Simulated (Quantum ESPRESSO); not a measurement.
**C (Diamond): phonons by level of theory**

How much do the vibrations of C (Diamond) move from one level of theory to another?

Program: Quantum ESPRESSO 7.5. Level of theory: DFT LDA, scalar-relativistic, plane waves, PseudoDojo norm-conserving pseudopotentials. Results are calculated unless marked as measured.

**Measured values to reproduce.**

For C, diamond cubic (pristine diamond, quoted literature value), “Creating two-dimensional solid helium via diamond lattice confinement” (2022, pmc:9553866) quotes earlier work: lattice constant a (cubic lattice constant a) 3.567 Å [literature experimental value quoted in the paper's theory part for comparison …].

“Damage-free highly efficient plasma-assisted polishing of a 20-mm square large mosaic single crystal diamond substrate” (2020, pmc:7655941) reports for C, diamond, by confocal micro-Raman, 532 nm excitation (mosaic (100) single crystal grown by microwave plasma CVD with nitrogen addition, plasma-assisted polished area): Raman mode (first-order diamond Raman line (zone-centre optical phonon), average …) 1332.9 cm⁻¹ [average over several points on polished mosaic CVD crystal; slightly shifted and …].

**1. The structure**

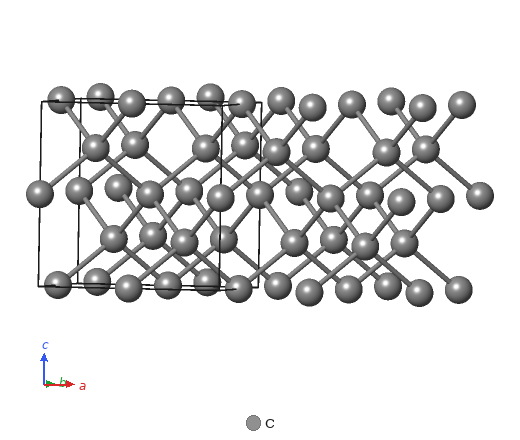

Start, viewed slightly off an axis; carbon grey. 2×2×1 cells are drawn. This picture shows the conventional cell, with its axes. Some periodic images of atoms are drawn too.

**2. A first look**

A cheap run with smearing and empty bands tells whether the crystal has a gap, which decides between fixed occupations and smearing later on.

Input file probe.in:

```
&control
   calculation = 'scf'
   prefix = 'x'
   outdir = './tmp'
   pseudo_dir = './pseudo'
   tprnfor = .true.
   tstress = .true.
   verbosity = 'high'
/
&system
   ibrav = 0
   nat = 2
   ntyp = 1
   ecutwfc = 82.0
   occupations = 'smearing'
   smearing = 'gaussian'
   degauss = 0.01
/
&electrons
   conv_thr = 1.0d-07
   mixing_beta = 0.7
   electron_maxstep = 100
/
ATOMIC_SPECIES
 C      12.0110  C.upf
CELL_PARAMETERS angstrom
     0.000000000    1.783370000    1.783370000
     1.783370000    0.000000000    1.783370000
     1.783370000    1.783370000    0.000000000
ATOMIC_POSITIONS crystal
 C      0.000000000   0.000000000   0.000000000
 C      0.250000000   0.250000000   0.250000000
K_POINTS automatic
 8 8 8 0 0 0
```

Launch:

```bash
$ OMP_NUM_THREADS=1 mpirun -n 4 pw.x -nk 4 -in probe.in > probe.out
```

Output:

```text
[banners, grids, parts of the stress and lines that vanish by symmetry left out]
Program PWSCF v.7.5
     Message from routine setup:
     using ibrav=0 with symmetry is DISCOURAGED, use correct ibrav instead
[...]
kinetic-energy cutoff     =      82.0000  Ry
     charge density cutoff     =     328.0000  Ry
     scf convergence threshold =      1.0E-07
[...]
Exchange-correlation= SLA  PW   NOGX NOGC
                           (   1   4   0   0   0   0   0)
[...]
48 Sym. Ops., with inversion, found (24 have fractional translation)
[...]
(     0          1          0      )
                  (     0          0          1      )
[...]
( -0.0000000  1.0000000  0.0000000 )
                  ( -0.0000000  0.0000000  1.0000000 )
[...]
(     1          0         -1      )
[...]
(    -1          1          0      )       ( -0.2500000 )
                  (     0          1         -1      )       ( -0.2500000 )
[...]
( -1.0000000  0.0000000 -0.0000000 )       ( -0.3535534 )
                  ( -0.0000000  1.0000000 -0.0000000 )       ( -0.3535534 )
[...]
number of k points=    29  Gaussian smearing, width (Ry)=  0.0100
[...]
End of self-consistent calculation
[...]
the Fermi energy is    15.8432 ev
!    total energy              =     -24.12848676 Ry
[...]
convergence has been achieved in   5 iterations
[...]
atom    1 type  1   force =    -0.00000000    0.00000000   -0.00000000
     atom    2 type  1   force =     0.00000000   -0.00000000   -0.00000000
[...]
Total force =     0.000000     Total SCF correction =     0.000000
[...]
total   stress  (Ry/bohr**3)                   (kbar)     P=     -111.84
[...]
XML data file, charge density, pseudopotentials, collected wavefunctions

   JOB DONE.
```

Wall time 2 s (4 MPI ranks of Intel Xeon at 2.70GHz, shared host).

Numbers from this step:

- volume per atom: 5.672 Å³
- pressure: -11.18 GPa
- gap on the k-mesh: 4.141 eV

A gap of 4.1 eV opens on this mesh, so the crystal is taken as an insulator; the start stands at -11 GPa.

**3. Relaxation**

The relaxation runs at a cutoff a fifth above that of the response, since stress converges more slowly with the basis than frequencies do. Forces and stress are brought to rest with tight thresholds.

Input file relax.in:

```
&control
   calculation = 'vc-relax'
   prefix = 'x'
   outdir = './tmp'
   pseudo_dir = './pseudo'
   tprnfor = .true.
   tstress = .true.
   forc_conv_thr = 2.0d-05
   etot_conv_thr = 1.0d-07
   nstep = 40
/
&system
   ibrav = 0
   nat = 2
   ntyp = 1
   ecutwfc = 98
   occupations = 'fixed'
   nbnd = 6
/
&electrons
   conv_thr = 1.0d-11
   mixing_beta = 0.7
   electron_maxstep = 100
/
&ions
/
&cell
   press_conv_thr = 0.2
/
ATOMIC_SPECIES
 C      12.0110  C.upf
CELL_PARAMETERS angstrom
     0.000000000    1.783370000    1.783370000
     1.783370000    0.000000000    1.783370000
     1.783370000    1.783370000    0.000000000
ATOMIC_POSITIONS crystal
 C      0.000000000   0.000000000   0.000000000
 C      0.250000000   0.250000000   0.250000000
K_POINTS automatic
 10 10 10 0 0 0
```

Launch:

```bash
$ OMP_NUM_THREADS=1 mpirun -n 4 pw.x -nk 4 -in relax.in > relax.out
```

Output:

```text
[banners, grids, parts of the stress and lines that vanish by symmetry left out]
[banner, memory and clock lines left out]
Program PWSCF v.7.5

[...]
kinetic-energy cutoff     =      98.0000  Ry
     charge density cutoff     =     392.0000  Ry
     scf convergence threshold =      1.0E-11
[...]
energy convergence thresh.=      1.0E-07
     force convergence thresh. =      2.0E-05
     press convergence thresh. =      2.0E-01
     Exchange-correlation= SLA  PW   NOGX NOGC
                           (   1   4   0   0   0   0   0)
[...]
48 Sym. Ops., with inversion, found (24 have fractional translation)
[...]
number of k points=    47
[...]
End of self-consistent calculation
[...]
highest occupied, lowest unoccupied level (ev):    13.1281   17.3062
!    total energy              =     -24.12861395 Ry
[...]
convergence has been achieved in   9 iterations
[...]
atom    1 type  1   force =     0.00000000   -0.00000000   -0.00000000
     atom    2 type  1   force =    -0.00000000    0.00000000    0.00000000
     Total force =     0.000000     Total SCF correction =     0.000000
[...]
total   stress  (Ry/bohr**3)                   (kbar)     P=     -109.82
[...]
number of bfgs steps    =   0
[...]
CELL_PARAMETERS (angstrom)
[...]
ATOMIC_POSITIONS (crystal)
C               -0.0000000000        0.0000000000        0.0000000000
C                0.2500000000        0.2500000000        0.2500000000
[...]
New effective cutoffs (rho, wfc):  406.97  101.75
[...]
End of self-consistent calculation
[...]
highest occupied, lowest unoccupied level (ev):    14.1714   18.4894
!    total energy              =     -24.12810902 Ry
[...]
convergence has been achieved in   5 iterations
[...]
atom    1 type  1   force =     0.00000000   -0.00000000   -0.00000000
     atom    2 type  1   force =    -0.00000000    0.00000000    0.00000000
     Total force =     0.000000     Total SCF correction =     0.000000
[...]
total   stress  (Ry/bohr**3)                   (kbar)     P=      156.76
[...]
number of bfgs steps    =   1
[...]
CELL_PARAMETERS (angstrom)
[...]
ATOMIC_POSITIONS (crystal)
C               -0.0000000000        0.0000000000        0.0000000000
C                0.2500000000        0.2500000000        0.2500000000
[...]
New effective cutoffs (rho, wfc):  398.31   99.59
[...]
End of self-consistent calculation
[...]
highest occupied, lowest unoccupied level (ev):    13.5705   17.8082
!    total energy              =     -24.12932457 Ry
[...]
convergence has been achieved in   5 iterations
[...]
atom    1 type  1   force =    -0.00000000   -0.00000000    0.00000000
     atom    2 type  1   force =     0.00000000   -0.00000000   -0.00000000
     Total force =     0.000000     Total SCF correction =     0.000000
[...]
total   stress  (Ry/bohr**3)                   (kbar)     P=       -1.99
[...]
number of bfgs steps    =   1
[...]
CELL_PARAMETERS (angstrom)
[...]
ATOMIC_POSITIONS (crystal)
[...]
New effective cutoffs (rho, wfc):  398.43   99.62
[...]
End of self-consistent calculation
[...]
highest occupied, lowest unoccupied level (ev):    13.5786   17.8175
!    total energy              =     -24.12932478 Ry
[...]
convergence has been achieved in   5 iterations
[...]
atom    1 type  1   force =    -0.00000000   -0.00000000    0.00000000
     atom    2 type  1   force =     0.00000000    0.00000000   -0.00000000
     Total force =     0.000000     Total SCF correction =     0.000000
[...]
total   stress  (Ry/bohr**3)                   (kbar)     P=        0.07
[...]
number of bfgs steps    =   2
[...]
small trust_radius: resetting bfgs history
[...]
CELL_PARAMETERS (angstrom)
[...]
ATOMIC_POSITIONS (crystal)
[...]
New effective cutoffs (rho, wfc):  398.42   99.61
[...]
End of self-consistent calculation
[...]
highest occupied, lowest unoccupied level (ev):    13.5780   17.8167
!    total energy              =     -24.12932478 Ry
[...]
convergence has been achieved in   3 iterations
[...]
atom    1 type  1   force =    -0.00000000    0.00000000    0.00000000
     atom    2 type  1   force =    -0.00000000    0.00000000   -0.00000000
     Total force =     0.000000     Total SCF correction =     0.000000
[...]
total   stress  (Ry/bohr**3)                   (kbar)     P=       -0.10
[...]
bfgs converged in   5 scf cycles and   3 bfgs steps
[...]
End of BFGS Geometry Optimization
     Final enthalpy           =     -24.1293247808 Ry
     File ./tmp/x.bfgs deleted, as requested
[...]
CELL_PARAMETERS (angstrom)
[...]
ATOMIC_POSITIONS (crystal)
C                0.0000000000        0.0000000000       -0.0000000000
C                0.2500000000        0.2500000000        0.2500000000
[...]
Final scf calculation at the relaxed structure.
[...]
kinetic-energy cutoff     =      98.0000  Ry
     charge density cutoff     =     392.0000  Ry
     scf convergence threshold =      1.0E-13
[...]
press convergence thresh. =      2.0E-01
     Exchange-correlation= SLA  PW   NOGX NOGC
                           (   1   4   0   0   0   0   0)
[...]
48 Sym. Ops., with inversion, found (24 have fractional translation)
[...]
number of k points=    47
[...]
c_bands:  1 eigenvalues not converged
     c_bands:  1 eigenvalues not converged
     c_bands:  1 eigenvalues not converged
[...]
End of self-consistent calculation
[...]
highest occupied, lowest unoccupied level (ev):    13.5780   17.8167
!    total energy              =     -24.12932441 Ry
[...]
convergence has been achieved in   9 iterations
[...]
atom    1 type  1   force =    -0.00000000    0.00000000    0.00000000
     atom    2 type  1   force =     0.00000000   -0.00000000   -0.00000000
     Total force =     0.000000     Total SCF correction =     0.000000
[...]
total   stress  (Ry/bohr**3)                   (kbar)     P=       -0.07
[...]
XML data file, charge density, pseudopotentials, collected wavefunctions
```

It took 7.8 s on 4 MPI ranks; 30 s of CPU time.

The steps of the relaxation:

| step | energy less that of the first step (eV) | largest force (eV/Å) | pressure (GPa) | volume (Å³) |
| --- | --- | --- | --- | --- |
| 1 | 0.0000 | 0.0000 | -10.98 | 11.34 |
| 2 | 0.0069 | 0.0000 | 15.68 | 10.72 |
| 3 | -0.0097 | 0.0000 | -0.20 | 11.07 |
| 4 | -0.0097 | 0.0000 | 0.01 | 11.07 |
| 5 | -0.0097 | 0.0000 | -0.01 | 11.07 |
| 6 | -0.0097 | 0.0000 | -0.01 | 11.07 |

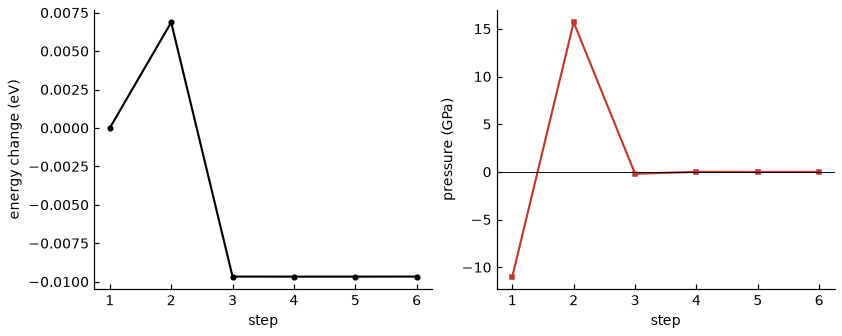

Energy and pressure along the relaxation.

| conventional cell, symmetrised | before | after | change |
| --- | --- | --- | --- |
| a (Å) | 3.567 | 3.538 | -0.8 % |
| b (Å) | 3.567 | 3.538 | -0.8 % |
| c (Å) | 3.567 | 3.538 | -0.8 % |
| volume (Å³/atom) | 5.67 | 5.53 | -2.4 % |

Final coordinates:

```cif
data_structure
_symmetry_space_group_name_H-M 'P 1'
_symmetry_Int_Tables_number 1
_cell_length_a 2.5014
_cell_length_b 2.5014
_cell_length_c 2.5014
_cell_angle_alpha 60.000
_cell_angle_beta 60.000
_cell_angle_gamma 60.000
_cell_volume 11.07
loop_
_atom_site_label
_atom_site_type_symbol
_atom_site_fract_x
_atom_site_fract_y
_atom_site_fract_z
_atom_site_occupancy
C1 C 0.00000 0.00000 0.00000 1
C2 C 0.25000 0.25000 0.25000 1
```

The last row of the table of steps is pw.x's closing run on a basis chosen anew for the final cell, so its energy can jump.

This step gave:

```yaml
volume_per_atom: 5.534 Å³
pressure: -0.007000 GPa
gap_on_the_k_mesh: 4.239 eV
```

The volume changes by -2.4 % from the cell with which this run began.

**4. Ground state**

Perturbation theory inherits every error of the wavefunctions, so the threshold is set near the limit of the arithmetic. With a gap, occupations are fixed, which also allows the response to an electric field.

Input file scf.in:

```
&control
   calculation = 'scf'
   prefix = 'x'
   outdir = './tmp'
   pseudo_dir = './pseudo'
   tprnfor = .true.
   tstress = .true.
/
&system
   ibrav = 0
   nat = 2
   ntyp = 1
   ecutwfc = 82.0
   occupations = 'fixed'
   nbnd = 6
/
&electrons
   conv_thr = 1.0d-12
   mixing_beta = 0.7
   electron_maxstep = 100
/
ATOMIC_SPECIES
 C      12.0110  C.upf
CELL_PARAMETERS angstrom
     0.000000000    1.768755643    1.768755643
     1.768755643    0.000000000    1.768755643
     1.768755643    1.768755643    0.000000000
ATOMIC_POSITIONS crystal
 C      0.000000000   0.000000000   0.000000000
 C      0.250000000   0.250000000   0.250000000
K_POINTS automatic
 10 10 10 0 0 0
```

Launch:

```bash
$ OMP_NUM_THREADS=1 mpirun -n 4 pw.x -nk 4 -in scf.in > scf.out
```

Output:

```text
[banners, grids, parts of the stress and lines that vanish by symmetry left out]
[banner, memory and clock lines left out]
Program PWSCF v.7.5

[...]
kinetic-energy cutoff     =      82.0000  Ry
     charge density cutoff     =     328.0000  Ry
     scf convergence threshold =      1.0E-12
[...]
Exchange-correlation= SLA  PW   NOGX NOGC
                           (   1   4   0   0   0   0   0)
[...]
48 Sym. Ops., with inversion, found (24 have fractional translation)
[...]
number of k points=    47
[...]
End of self-consistent calculation
[...]
highest occupied, lowest unoccupied level (ev):    13.5780   17.8168
!    total energy              =     -24.12925080 Ry
[...]
convergence has been achieved in  11 iterations
[...]
atom    1 type  1   force =    -0.00000000    0.00000000   -0.00000000
     atom    2 type  1   force =     0.00000000    0.00000000   -0.00000000
     Total force =     0.000000     Total SCF correction =     0.000000
[...]
total   stress  (Ry/bohr**3)                   (kbar)     P=       -2.41
[...]
XML data file, charge density, pseudopotentials, collected wavefunctions
```

The job ended after 2.9 s (4 MPI ranks).

Read from the output:

```yaml
pressure: -0.2410 GPa
```

The cell stands at -0.24 GPa, close enough for stiff modes, while soft ones can move.

(Part 1 of 4 ends here.)

[Host names and launcher messages were left out of these logs when they were recorded.]

[Logs are printed without paths, hosts, clocks, repeated set-up lines and the standing remarks that a program may print on its own settings, such as how far it seeks lower states.]

[Hosts, paths, dates, database ids (printed as entryN), source tags and the programs' standing remarks are cut or masked in the printed files.]
